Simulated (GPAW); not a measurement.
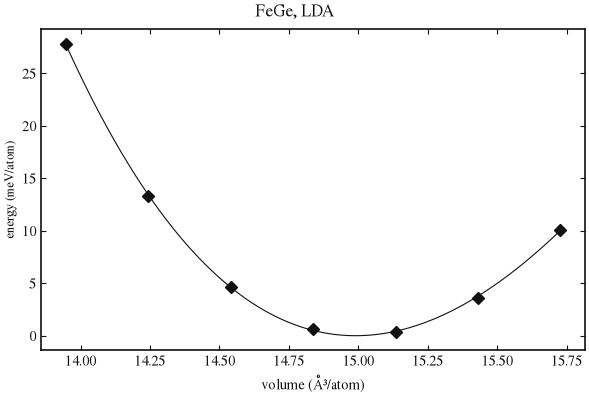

The plot gives the computed energy against volume for FeGe, space group P6/mmm (No. 191).

Structure:
```yaml
crystal:
  lattice:
    - [4.99760, 0.00000, 0.00000]
    - [-2.49880, 4.32805, 0.00000]
    - [0.00000, 0.00000, 4.11576]
  atoms:
    - { symbol: Ge, position: [0.66667, 0.33333, 0.50000] }
    - { symbol: Ge, position: [0.33333, 0.66667, 0.50000] }
    - { symbol: Ge, position: [0.00000, 0.00000, 0.00000] }
    - { symbol: Fe, position: [0.00000, 0.50000, 0.00000] }
    - { symbol: Fe, position: [0.50000, 0.50000, 0.00000] }
    - { symbol: Fe, position: [0.50000, 0.00000, 0.00000] }
```

Calculation (GPAW 26.7.0): PAW DFT in plane waves, on a grid or in atomic orbitals, collinear spins; energies at scaled volumes of the given cell, shape and fractions fixed, counted from the fit's minimum, third-order Birch-Murnaghan fit. Level: LDA, collinear spin. Hubbard U: Fe d 4 eV.

| setting | value |
| --- | --- |
| k mesh | 4×4×4 |
| occupations | Fermi–Dirac |
| smearing width | 0.05 eV |
| potentials | GPAW PAW data sets (gpaw data 1.2.1) |
| wave cutoff | 600 eV |
| program settings | basis pw |

From this curve and the settings, what does the calculation give for the pressure and cell moment at the same points?

The pressure falls from 9.45 GPa at volume 13.95 Å³/atom to −4.54 GPa at 15.73 Å³/atom, and changes sign near 14.98 Å³/atom. The cell moment rises from 7.54 μB at volume 13.95 Å³/atom to 8.03 μB at 15.73 Å³/atom.

```json
{"volume (Å³/atom)": "13.95", "pressure (GPa)": "9.45", "cell moment (μB)": "7.54"}
{"volume (Å³/atom)": "14.24", "pressure (GPa)": "5.95", "cell moment (μB)": "7.56"}
{"volume (Å³/atom)": "14.54", "pressure (GPa)": "3.07", "cell moment (μB)": "7.63"}
{"volume (Å³/atom)": "14.84", "pressure (GPa)": "0.92", "cell moment (μB)": "7.75"}
{"volume (Å³/atom)": "15.13", "pressure (GPa)": "-1.02", "cell moment (μB)": "7.86"}
{"volume (Å³/atom)": "15.43", "pressure (GPa)": "-2.83", "cell moment (μB)": "7.95"}
{"volume (Å³/atom)": "15.73", "pressure (GPa)": "-4.54", "cell moment (μB)": "8.03"}
```

Limits of the calculation: coarse k mesh; shape and atomic fractions are frozen while scaling, which makes layered, chain and framework solids too stiff.

The LDA+U equation of state behind this (6 atoms in its input) took 3.8 min of wall time on one thread of AMD EPYC 9R45 (Zen 5). The host was shared with other jobs.
